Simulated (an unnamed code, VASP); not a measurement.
## Cross-check of MgTe between VASP and the unnamed code

Aim: how closely do two programs agree when they are given the same cell, functional and k mesh? The cell comes out of the VASP series on this material, whose earlier steps may have relaxed, scaled or displaced it; both programs get it as it stands.

Method: plane waves, with VASP 6.6.1 beside it; band structure at LDA, spin-orbit coupling, single point at LDA, spin-orbit coupling and band structure at LDA, in the unnamed code.

### 1. Set-up

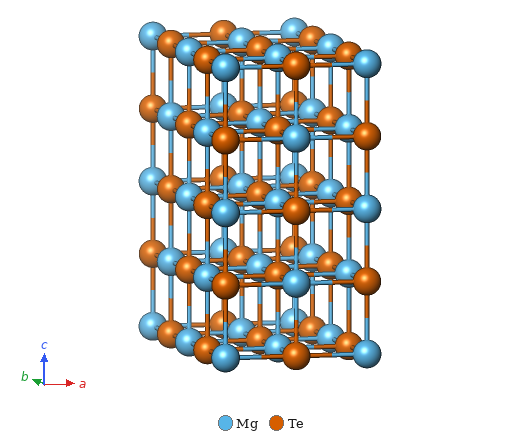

The cell as given, slightly off an axis (magnesium blue, tellurium orange). 1×2×2 cells are drawn. This picture shows the conventional cell, with its axes. Some periodic images of atoms are drawn too.

Structure file:

```xyz
2
Lattice="0.0000 2.9724 2.9724 2.9724 0.0000 2.9724 2.9724 2.9724 0.0000" Properties=species:S:1:pos:R:3 pbc="T T T"
Mg    0.0000    0.0000    0.0000
Te    2.9724    2.9724    2.9724
```

### 2. VASP: band structure, LDA, spin-orbit coupling

The same path points are solved in both programs, so levels can be compared one by one.

Lines of VASP's logs that name or quote its potential files are left out.

INCAR

```
SYSTEM = MgTe
PREC = Accurate
ENCUT = 400
EDIFF = 1E-06
NELM = 100
ISMEAR = 0
SIGMA = 0.02
LREAL = .FALSE.
ALGO = Normal
GGA = CA
LNONCOLLINEAR = .TRUE.
MAGMOM = 0 0 0 0 0 0
NBANDS = 20
GGA_COMPAT = .FALSE.
LASPH = .TRUE.
LSORBIT = .TRUE.
LORBIT = 11
LWAVE = .FALSE.
LCHARG = .FALSE.
KPAR = 4
ISIF = 2
```

POSCAR

```
MgTe
1.0
    0.0000000000      2.9723950000      2.9723950000
    2.9723950000      0.0000000000      2.9723950000
    2.9723950000      2.9723950000      0.0000000000
Mg Te
1 1
Direct
    0.0000000000      0.0000000000      0.0000000000
    0.5000000000      0.5000000000      0.5000000000
```

KPOINTS

```
Automatic mesh
0
Gamma
8 8 8
0 0 0
```

KPOINTS_OPT

```
Line mode
16
Line-mode
Reciprocal
  0.00000000   0.00000000   0.00000000 GAMMA
  0.50000000   0.00000000   0.50000000 X

  0.50000000   0.00000000   0.50000000 X
  0.50000000   0.25000000   0.75000000 W

  0.50000000   0.25000000   0.75000000 W
  0.37500000   0.37500000   0.75000000 K

  0.37500000   0.37500000   0.75000000 K
  0.00000000   0.00000000   0.00000000 GAMMA

  0.00000000   0.00000000   0.00000000 GAMMA
  0.50000000   0.50000000   0.50000000 L

  0.50000000   0.50000000   0.50000000 L
  0.62500000   0.25000000   0.62500000 U

  0.62500000   0.25000000   0.62500000 U
  0.50000000   0.25000000   0.75000000 W

  0.50000000   0.25000000   0.75000000 W
  0.50000000   0.50000000   0.50000000 L

  0.50000000   0.50000000   0.50000000 L
  0.37500000   0.37500000   0.75000000 K

  0.62500000   0.25000000   0.62500000 U
  0.50000000   0.00000000   0.50000000 X
```

Potentials, in the order of the species: Mg and Te (LDA family, release 64).

On the command line:

```console
$ mpirun -np 4 vasp_ncl
```

Numbers of over 12 decimals in the logs are rounded to 6 here.

What it wrote:

```text
[banner, memory and clock lines left out]
running    4 mpi-ranks, on    1 nodes
 distrk:  each k-point on    1 cores,    4 groups
 distr:  one band on    1 cores,    1 groups

 POSCAR found type information on POSCAR MgTe
 POSCAR found :  2 types and       2 ions
 LDA part: xc-table for (Slater(with rela. corr.)+CA(PZ))
 , standard interpolation
 POSCAR, INCAR and KPOINTS ok, starting setup
 FFT: planning ... GRIDC
 FFT: planning ... GRID_SOFT
 FFT: planning ... GRID
 WAVECAR not read
 entering main loop
       N       E                     dE             d eps       ncg     rms          rms(c)
DAV:   1     0.198928671961E+02    0.19893E+02   -0.22563E+03  1160   0.499E+02
DAV:   2    -0.595986920107E+01   -0.25853E+02   -0.23847E+02  1544   0.934E+01
DAV:   3    -0.762534612571E+01   -0.16655E+01   -0.16544E+01  1476   0.238E+01
DAV:   4    -0.765045355955E+01   -0.25107E-01   -0.25103E-01  1504   0.347E+00
DAV:   5    -0.765089232466E+01   -0.43877E-03   -0.43876E-03  1400   0.420E-01    0.425E+00
DAV:   6    -0.745198899203E+01    0.19890E+00   -0.12772E-01  1268   0.205E+00    0.268E+00
DAV:   7    -0.740758584808E+01    0.44403E-01   -0.69498E-02  1320   0.143E+00    0.183E+00
DAV:   8    -0.740550576415E+01    0.20801E-02   -0.48525E-03  1516   0.407E-01    0.721E-01
DAV:   9    -0.740402515352E+01    0.14806E-02   -0.22660E-03  1236   0.253E-01    0.113E-01
DAV:  10    -0.740403063951E+01   -0.54860E-05   -0.85565E-05  1344   0.603E-02    0.483E-02
DAV:  11    -0.740402839189E+01    0.22476E-05   -0.16469E-06  1452   0.931E-03    0.308E-02
DAV:  12    -0.740402593477E+01    0.24571E-05   -0.15591E-06  1320   0.746E-03    0.576E-03
DAV:  13    -0.740402606833E+01   -0.13356E-06   -0.32523E-08   736   0.120E-03
   1 F= -.74040261E+01 E0= -.74040170E+01  d E =-.182251E-04  mag=     0.0000     0.0000     0.0000
 Start KPOINTS_OPT (optional k-point list driver)
k-point batch [1-29\160]
       N       E                     dE             ncg
DAV:   1     0.810181920985E+03   -0.39695E+04     1168
DAV:   2     0.102705819720E+03   -0.70748E+03     1476
DAV:   3     0.625997524884E+02   -0.40106E+02     1548
DAV:   4     0.619846993012E+02   -0.61505E+00     1644
DAV:   5     0.619786779438E+02   -0.60214E-02     1448
DAV:   6     0.619784309717E+02   -0.24697E-03     1632
DAV:   7     0.619784206584E+02   -0.10313E-04     1304
DAV:   8     0.619784201440E+02   -0.51441E-06     1212
[...]
k-point batch [146-160\160]
       N       E                     dE             ncg
DAV:   1     0.341538788379E+04   -0.31503E+04      600
DAV:   2     0.306233633216E+04   -0.35305E+03      780
DAV:   3     0.304340749123E+04   -0.18929E+02      824
DAV:   4     0.304310286890E+04   -0.30462E+00      788
DAV:   5     0.304309667071E+04   -0.61982E-02      768
DAV:   6     0.304309641293E+04   -0.25778E-03      820
DAV:   7     0.304309640489E+04   -0.80485E-05      704
DAV:   8     0.304309640450E+04   -0.38504E-06      592
```

Parts of OUTCAR (step 2):

```text
ion  position               nearest neighbor table
   1  0.000  0.000  0.000-   2 2.97   2 2.97   2 2.97   2 2.97   2 2.97   2 2.97
   2  0.500  0.500  0.500-   1 2.97   1 2.97   1 2.97   1 2.97   1 2.97   1 2.97

  LATTYP: Found a face centered cubic cell.
 ALAT       =     5.9447900000

 Subroutine GETGRP returns: Found 48 space group operations
 (whereof 48 operations were pure point group operations)

The static configuration has the point symmetry O_h .

 Found     29 irreducible k-points:

   k-points           NKPTS =     29   k-points in BZ     NKDIM =     29   number of bands    NBANDS=     20

   dimension x,y,z NGX =    28 NGY =   28 NGZ =   28
   dimension x,y,z NGXF=    56 NGYF=   56 NGZF=   56

   ENCUT  =  400.0 eV  29.40 Ry    5.42 a.u.   6.86  6.86  6.86*2*pi/ulx,y,z

   NELECT =       8.0000    total number of electrons

 k-points in reciprocal lattice and weights: Automatic mesh
   0.00000000  0.00000000  0.00000000       0.002
   0.12500000  0.00000000  0.00000000       0.016
   0.25000000  0.00000000  0.00000000       0.016
   0.37500000  0.00000000  0.00000000       0.016
   0.50000000  0.00000000  0.00000000       0.008
   0.12500000  0.12500000  0.00000000       0.012
   0.25000000  0.12500000  0.00000000       0.047
   0.37500000  0.12500000  0.00000000       0.047
   0.50000000  0.12500000  0.00000000       0.047
[...]
-0.37500000  0.50000000  0.12500000       0.023
  -0.25000000  0.50000000  0.25000000       0.012

 average (electrostatic) potential at core
       1 -37.4880       2 -89.6398

 E-fermi :   4.7310

 k-point     1 :       0.0000    0.0000    0.0000
  band No.  band energies     occupation
    ...
      4       3.8035      1.00000
      5       4.7056      0.96369
      6       4.7056      0.96369
      7       4.7056      0.96369
      8       4.7056      0.96369
      9       6.4513      0.00000
     10       6.4513      0.00000
     11      10.3882      0.00000
     12      10.3882      0.00000
     13      10.3882      0.00000
    ...

 k-point     2 :       0.1250    0.0000    0.0000
  band No.  band energies     occupation
    ...
      4       3.0466      1.00000
      5       4.1283      1.00000
      6       4.1283      1.00000
      7       4.6111      1.00000
      8       4.6111      1.00000
      9       7.3738      0.00000
     10       7.3738      0.00000
     11      10.2142      0.00000
     12      10.2142      0.00000
     13      10.5375      0.00000
    ...

 k-point     3 :       0.2500    0.0000    0.0000
  band No.  band energies     occupation
    ...
      4       1.3967      1.00000
      5       3.8576      1.00000
      6       3.8576      1.00000
      7       4.4124      1.00000
      8       4.4124      1.00000
      9       7.7699      0.00000
     10       7.7699      0.00000
     11       9.7318      0.00000
     12       9.7318      0.00000
     13       9.7384      0.00000
    ...

  Total       -0.8068761     -0.8068761     -0.8068761      0.0000000      0.0000000     -0.0000000
  in kB      -24.6131868    -24.6131868    -24.6131868      0.0000000      0.0000000     -0.0000000
  external PRESSURE =     -24.6131868 kB  Pullay stress =       0.0000000 kB

  energy-cutoff  :      400.00
  volume of cell :       52.52
      direct lattice vectors                 reciprocal lattice vectors
     0.000000000  2.972395000  2.972395000    -0.168214521  0.168214521  0.168214521
     2.972395000  0.000000000  2.972395000     0.168214521 -0.168214521  0.168214521
     2.972395000  2.972395000  0.000000000     0.168214521  0.168214521 -0.168214521

 POSITION                                       TOTAL-FORCE (eV/Angst)
 -----------------------------------------------------------------------------------
      0.00000      0.00000      0.00000         0.000000      0.000000     -0.000000
      2.97240      2.97240      2.97240        -0.000000     -0.000000      0.000000
 -----------------------------------------------------------------------------------
    total drift:                                0.000000      0.000000      0.000000

  FREE ENERGIE OF THE ION-ELECTRON SYSTEM (eV)
  ---------------------------------------------------
  free  energy   TOTEN  =        -7.4040260683 eV

  energy  without entropy=       -7.4040078432  energy(sigma->0) =       -7.40401696

 Spin-Orbit-Coupling matrix elements
 Ion:    1  E_soc:     -0.0000967
 Ion:    2  E_soc:     -0.1917656

 total charge
# of ion       s       p       d       tot
------------------------------------------
    1        0.155   0.114   0.025   0.295
    2        1.353   2.132   0.014   3.500
--------------------------------------------------
tot          1.508   2.247   0.039   3.794

 magnetization (x)
# of ion       s       p       d       tot
------------------------------------------
    1        0.000  -0.000   0.000   0.000
    2        0.000   0.000   0.000   0.000
--------------------------------------------------
tot          0.000  -0.000   0.000   0.000

 magnetization (y)
# of ion       s       p       d       tot
------------------------------------------
    1        0.000   0.000   0.000   0.000
    2       -0.000   0.000   0.000  -0.000
--------------------------------------------------
tot         -0.000   0.000   0.000  -0.000

 magnetization (z)
# of ion       s       p       d       tot
------------------------------------------
    1       -0.000  -0.000   0.000  -0.000
    2       -0.000  -0.000   0.000  -0.000
--------------------------------------------------
tot         -0.000  -0.000   0.000  -0.000

[... 3 further parts left out ...]
```

The run ends at a pressure of -2.46 GPa.

### 3. The unnamed code: band structure, LDA, spin-orbit coupling

The unnamed code runs on its fully relativistic PAW (standard-fr) files.

The same cell, functional (in two slightly different forms), mesh and smearing now go to the unnamed code, which takes its cutoff from its data sets.

input.yaml

```yaml
crystal:
  lattice:
    - [0.0, 2.972395, 2.972395]
    - [2.972395, 0.0, 2.972395]
    - [2.972395, 2.972395, 0.0]
  atoms:
    - { symbol: Mg, position: [0.0, 0.0, 0.0] }
    - { symbol: Te, position: [0.5, 0.5, 0.5] }
hamiltonian:
  xc: lda
  pseudopotentials: { kind: paw_fr }
magnetization:
  noncollinear: true
  spin_orbit: true
kpoints:
  mp_grid: { grid: [8, 8, 8] }
  band_path:
    path:
      - [0.0, 0.0, 0.0]
      - [0.16667, 0.0, 0.16667]
      - [0.33333, 0.0, 0.33333]
      - [0.5, 0.0, 0.5]
      - [0.5, 0.08333, 0.58333]
      - [0.5, 0.18333, 0.68333]
      - [0.5, 0.25, 0.75]
      - [0.45, 0.3, 0.75]
      - [0.40833, 0.34167, 0.75]
      - [0.35, 0.35, 0.7]
      - [0.225, 0.225, 0.45]
      - [0.075, 0.075, 0.15]
      - [0.03333, 0.03333, 0.03333]
      - [0.23333, 0.23333, 0.23333]
      - [0.4, 0.4, 0.4]
      - [0.51667, 0.46667, 0.51667]
      - [0.55833, 0.38333, 0.55833]
      - [0.60833, 0.28333, 0.60833]
      - [0.60833, 0.25, 0.64167]
      - [0.55833, 0.25, 0.69167]
      - [0.51667, 0.25, 0.73333]
      - [0.5, 0.3, 0.7]
      - [0.5, 0.38333, 0.61667]
      - [0.5, 0.48333, 0.51667]
      - [0.475, 0.475, 0.55]
      - [0.425, 0.425, 0.65]
      - [0.38333, 0.38333, 0.73333]
      - [0.59167, 0.18333, 0.59167]
      - [0.55, 0.1, 0.55]
      - [0.5, 0.0, 0.5]
    npoints: 1
scf:
  occupations: { method: gaussian, width: 0.02 }
  n_extra_bands: 14
output:
  forces: true
  stress: true
  eigenvalues: true
  write_density: true
  write_potential: true
  elf: true
  volumetric_format: npy
```

On the command line:

```console
$ dft run input.yaml --threads 2 --pin off --max-ram 4608MiB --backend cpu --events-out ev --progress --plain --runs-dir out
```

What it wrote:

```text
scf.n_extra_bands = 14 over 26 filled bands (N_el = 26.0): the run solves 40 bands
Engine: dft, aarch64-unknown-linux-gnu
Pseudopotentials: kind: paw_fr
Pseudopotential: Mg, paw_fr, valence charge 10, recommended cutoff 420 eV (normal), Mg.paw#standard-fr
Pseudopotential: Te, paw_fr, valence charge 16, recommended cutoff 420 eV (normal), Te.paw#standard-fr
Functional definition: SPW92
  exchange = slater_x
  correlation = pw_c
non-collinear run that drives no moment, with spin-orbit: no starting moment large enough to seed its density (crystal.atoms[].spin), no starting occupations that ask for one, no magnetisation constraint and no magnetic field, so the semilocal B_xc is pinned to zero
Crystal: 2 atoms, lattice volume = 52.523 Å³
Basis set: ecut = 420 eV, 965 PW (Γ)
Bands: 40, of which v1, the nominal top of the filled ones, is band 26 counted from 1 (25 counted from 0)
Symmetry: 48 space group operations + 48 with time reversal
Magnetic group: BNS 225.117 (UNI 1619), of the structure as read, at distance tolerance 3.7e-5 Å
k-points: 29 of 512
Projection manifold: j_resolved (fully-relativistic pseudo-atomic orbitals)
Non-local potential: Mg, projectors of the file, l = 0: 3, l = 1: 4, l = 2: 2
Non-local potential: Te, projectors of the file, l = 0: 2, l = 1: 4, l = 2: 4, l = 3: 4
PAW form: soft (Blöchl's): semilocal exchange-correlation on the pseudo side does not see the compensation charge
PAW frozen core: Mg, regenerated for the run's functional, and the local potential with it (the file was generated under x = pbe(κ = 0.804, μ = 0.219515), c = pbe(β = 0.066725))
PAW frozen core: Te, regenerated for the run's functional, and the local potential with it (the file was generated under x = pbe(κ = 0.804, μ = 0.219515), c = pbe(β = 0.066725))
PAW one-centre angular grid: Mg, 110 points (default); XC on 64 Gauss nodes
PAW one-centre angular grid: Te, 590 points (default); XC on 64 Gauss nodes
Initial density: superposition of atomic densities (chi_scale 0.1, normalization cell, long waves kept (reshape's long-wave potential 0.00 eV rms))
Initial wavefunctions: pseudopotential atomic-orbital guess
Functional: x = slater, c = lda
SCF iter   1: F=—  HF=-8733.154945 eV  |F-HF|=—  |Δ(HF+E_count)|=         —  Δρ=2.56e-2  dr2=1.97e-1  dr2_m=0.00e0 (ungated)  ethr=3.10e-3  |M|=0.00e0 ∫|m|=0.00e0 μB  |m|>n=0.0e0 m-floor=0.0e0 τ_xc=0.0e0  β_m=0.30  ⟨swp⟩=8.0  Hψ=3102  notcnv=0  defer=82
preconditioner: auto → none  [insulator: Δε(μ)=0.032 eV  Ē_g=11.461 eV  σ=0.020 eV  W_gap=0.61  n_scr=14 (ndim 8)  ℏωp=14.5 eV  f_vac=0.000  D(μ)=0.35/eV (n_scr^D=0)  ε∞_Penn≈2.6]
SCF iter   2: F=—  HF=-8733.119745 eV  |F-HF|=—  |Δ(HF+E_count)|=   3.52e-2  Δρ=1.62e-2  dr2=8.00e-2  dr2_m=0.00e0 (ungated)  ethr=7.56e-4  |M|=0.00e0 ∫|m|=0.00e0 μB  |m|>n=0.0e0 m-floor=0.0e0 τ_xc=0.0e0  β_m=0.53  ⟨swp⟩=2.0  Hψ=784  notcnv=0  defer=228
SCF iter   3: F=—  HF=-8733.110854 eV  |F-HF|=—  |Δ(HF+E_count)|=   8.89e-3  Δρ=2.23e-3  dr2=1.44e-3  dr2_m=0.00e0 (ungated)  ethr=3.08e-4  |M|=0.00e0 ∫|m|=0.00e0 μB  |m|>n=0.0e0 m-floor=0.0e0 τ_xc=0.0e0  β_m=0.57  ⟨swp⟩=3.0  Hψ=891  notcnv=0  defer=228
SCF iter   4: F=—  HF=-8733.111235 eV  |F-HF|=—  |Δ(HF+E_count)|=   3.81e-4  Δρ=3.35e-4  dr2=2.97e-5  dr2_m=0.00e0 (ungated)  ethr=5.53e-6  |M|=0.00e0 ∫|m|=0.00e0 μB  |m|>n=0.0e0 m-floor=0.0e0 τ_xc=0.0e0  β_m=0.63  ⟨swp⟩=2.4  Hψ=830  notcnv=0  defer=228
SCF iter   5: F=—  HF=-8733.111266 eV  |F-HF|=—  |Δ(HF+E_count)|=   3.03e-5  Δρ=4.74e-5  dr2=5.88e-7  dr2_m=0.00e0 (ungated)  ethr=1.14e-7  |M|=0.00e0 ∫|m|=0.00e0 μB  |m|>n=0.0e0 m-floor=0.0e0 τ_xc=0.0e0  β_m=0.75  ⟨swp⟩=2.7  Hψ=790  notcnv=0  defer=228
SCF iter   6: F=-8733.111266 eV  HF=-8733.111266 eV  |F-HF|=3.12e-8  |Δ(HF+E_count)|=   5.25e-7  Δρ=8.14e-6  dr2=2.72e-8  dr2_m=0.00e0 (ungated)  ethr=3.85e-10  |M|=0.00e0 ∫|m|=0.00e0 μB  |m|>n=0.0e0 m-floor=0.0e0 τ_xc=0.0e0  ⟨swp⟩=15.7  Hψ=4696  notcnv=0
SCF 1 converged in 6 iterations: F = -8733.111266 eV  dr2 = 2.72e-8
  greatest PAW one-centre occupation: 1.000 electrons in one spin orbital (limit 2), on the Mg atom at site 0 (counted from 0), in its partial waves of l = 0
NSCF: frozen V_eff on 30 k-points
SCF converged after 6 iterations
Magnetization: |M| = 0.0000 μB,  M = (+0.0000, +0.0000, +0.0000) μB
Absolute magnetization: 0.0000 μB (∫|m|)
  site 0: m = (+0.0000, +0.0000, +0.0000) μB, |m| = 0.0000 μB  (R = 1.23 Å)
  site 1: m = (+0.0000, +0.0000, +0.0000) μB, |m| = 0.0000 μB  (R = 1.23 Å)
Free energy (F): -8733.111266 eV
Harris-Foulkes:  -8733.111266 eV  (|F-HF|=3.12e-8)
Internal energy: -8733.111259 eV  (E = F + TS)
E sigma→0 (E₀):  -8733.111263 eV
Entropy (-TS):   -0.000007 eV (-0.003 meV/atom)
Fermi energy:    7.751672 eV
--- Per-component energies (eV) ---
  E_band       = -604.468176
  E_kinetic    = 258.994699
  E_local      = -2795.956138  (includes V_loc(G=0)·N_el)
  E_nonlocal   = -207.582418
  E_hartree    = 1348.487061
  E_xc         = -153.298390
  E_vxc        = -143.112928  (∫ρ·V_xc dr)
  E_paw        = -4785.464127  (= ΣΔE_a)
  E_vpaw       = -413.795705  (= ΣTr[D̂ρ^β])
  E_aug_tail   = -0.000245  (compensation charges beyond the density's cutoff)
  E_ewald      = -2399.127958
  E_core_change = 0.836258  (= ΣΔE_core)
  E_smearing   = -0.000007  (= −TS)
  E_closure    = 0.000000  (closes the sum)
  Σ components = -8733.111266   (vs F -8733.111266, Δ=0.00e0)
--- Forces (eV/Å), atoms counted from 1 ---
  atom   1  Mg    -0.00000000     0.00000000     0.00000000
  atom   2  Te     0.00000000    -0.00000000     0.00000000
  max |Σ_I F_I| component: 3.06e-29 eV/Å
--- Stress (GPa, compression-positive) ---
       -2.334324       0.000000       0.000000
        0.000000      -2.334324       0.000000
       -0.000000      -0.000000      -2.334324
  P = ⅓ Tr σ = -2.3343 GPa (-23.343 kbar)
--- Band table (eV; the first three rows and the last of 29) ---
  k-point 0: bands = [... 22 lower, 7.7196, 7.7196, 7.7196, 7.7196, 9.4378, 9.4378, 13.4655, 13.4655, ... 10 higher]
  k-point 1: bands = [... 22 lower, 7.1278, 7.1278, 7.6254, 7.6254, 10.3662, 10.3662, 13.2650, 13.2650, ... 10 higher]
  k-point 2: bands = [... 22 lower, 6.8507, 6.8507, 7.4271, 7.4271, 10.7800, 10.7800, 12.7881, 12.7881, ... 10 higher]
  k-point 28: bands = [... 22 lower, 4.3654, 4.3654, 4.7324, 4.7324, 10.6033, 10.6033, 12.6546, 12.6546, ... 10 higher]
```

The job ended after 9.4 s (2 threads of Arm Neoverse V1, shared host; peak memory 0.46 GiB; 18 s of CPU time).

In the SCF lines HF is the Harris–Foulkes energy and dr2 the Hartree energy of the density residual, in eV; the loop may stop once dr2 is under the threshold and the program's other checks hold. Hψ counts applications of the Hamiltonian.

(Continued in part 2 of 2.)

[Lines on the potential files, build, host, timing and source positions are cut from VASP's logs without a mark.]

[Logs are printed without paths, hosts, clocks, repeated set-up lines and the standing remarks that a program may print on its own settings, such as how far it seeks lower states.]

[Hosts, paths, dates, database ids (printed as entryN), source tags and the programs' standing remarks are cut or masked in the printed files.]
